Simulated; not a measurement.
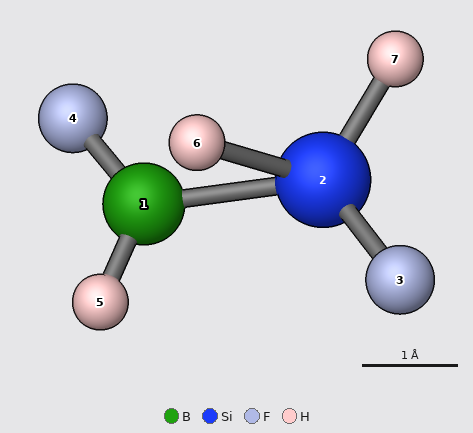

The input geometry (ball-and-stick view, seen at a tilt; atoms are numbered from 1 in the order of the input). Bond lengths as drawn: B–F 1.34 Å, B–H 1.20 Å, B–Si 1.92 Å, F–Si 1.59 Å and H–Si 1.48 to 1.67 Å.

# Run report: BSiH3F2, single-point calculation

BSiH3F2, computed with RKS wB97M-V/def2-TZVPP.

The geometry comes from this level: PBE0-D4/def2-TZVP.

## Input file
```yaml
crystal:
  periodic: [false, false, false]
  atoms:
    - {symbol: B, position_ang: [-0.690304, 0.254912, -0.685344]}
    - {symbol: Si, position_ang: [0.876445, -0.413942, 0.200422]}
    - {symbol: F, position_ang: [0.805699, -1.824428, 0.937755]}
    - {symbol: F, position_ang: [-0.712692, 1.474710, -1.246471]}
    - {symbol: H, position_ang: [-1.616015, -0.497092, -0.774401]}
    - {symbol: H, position_ang: [-0.467918, 0.412532, 0.758763]}
    - {symbol: H, position_ang: [1.975190, 0.356735, 0.830193]}
basis:
  gaussian: {orbitals: def2-TZVPP}
hamiltonian: {xc: {name: wB97M-V}}
```

Launched with:
```bash
dft run in.yaml --threads 2 --pin off --events-out ev --progress --plain --max-ram 4352MiB
```

## The program's output
```
Functional definition: wB97M-V
  name "wB97M-V"
  cite "Mardirossian & Head-Gordon, J. Chem. Phys. 144, 214110 (2016) doi:10.1063/1.4952647"
  cite "Becke, J. Chem. Phys. 107, 8554 (1997) doi:10.1063/1.475007"
  cite "Vydrov & Van Voorhis, J. Chem. Phys. 133, 244103 (2010) doi:10.1063/1.3521275"
  # Of w^i u^j: cxij and so on, Table III.
  parameter omega = 0.3/bohr
  parameter cx = 0.15
  parameter cx01 = 1.007
  parameter cx10 = 0.259
  parameter css00 = 0.443
  parameter css04 = -1.437
  parameter css10 = -4.535
  parameter css20 = -3.390
  parameter css43 = 4.278
  parameter cos00 = 1.000
  parameter cos10 = 1.358
  parameter cos20 = 2.924
  parameter cos21 = -8.812
  parameter cos60 = -1.390
  parameter cos61 = 9.142
  parameter b = 6.0
  parameter c = 0.01
  gx(w, u) = 1 - cx + cx01*u + cx10*w
  gss(w, u) = css00 + css04*u^4 + css10*w + css20*w^2 + css43*w^4*u^3
  gos(w, u) = cos00 + cos10*w + (cos20 + cos21*u)*w^2 + (cos60 + cos61*u)*w^6
  exchange = spin_sum(e_x_unif_sr(omega)*gx(b97_w, b97_u_x)) + cx*exact_x_sr(omega) + exact_x_lr(omega)
  correlation = spin_sum(e_c_pw_mod_same_spin*gss(b97_w, b97_u_same))
      + integral(e_c_pw_mod_opposite_spin*gos(b97_w_opposite, b97_u_opposite)) + vv10(b, c)
949 factors; their error is unknown
215 factors; integrals over basis functions are off by at most 1.1e-5 eV
mean field evaluation 1: about -14036.0310 eV, gradient 3.9e1 eV
mean field evaluation 2: about -14036.0446 eV, gradient 4.5e1 eV
mean field evaluation 4: about -14038.5773 eV, gradient 1.2e0 eV
mean field evaluation 8: about -14038.6017 eV, gradient 2.6e-1 eV
mean field evaluation 16: about -14038.6018 eV, gradient 6.1e-5 eV
mean field -14038.60179169 eV, -515.9091001384 hartree, gradient 6.1e-5 eV, S^2 0.000000; 0 other end points of the search recorded, 0 dependent functions left out
reference -14038.60183863 eV, -515.9091018635 hartree; 20, 20 occupied and 157, 157 virtual orbitals, 949 factors
Total energy: -14038.60183863 eV, -515.9091018635 hartree
```

## Summary

| quantity | value |
| --- | --- |
| outcome | converged |
| total energy | −14038.6018 eV |
| SCF solution under orbital rotations | stable |
| hardware | 2 threads of AMD EPYC, 15 GiB of memory available, shared host |
| wall time | 2.4 s (CPU time 4.6 s) |
| peak memory | 0.45 GiB |
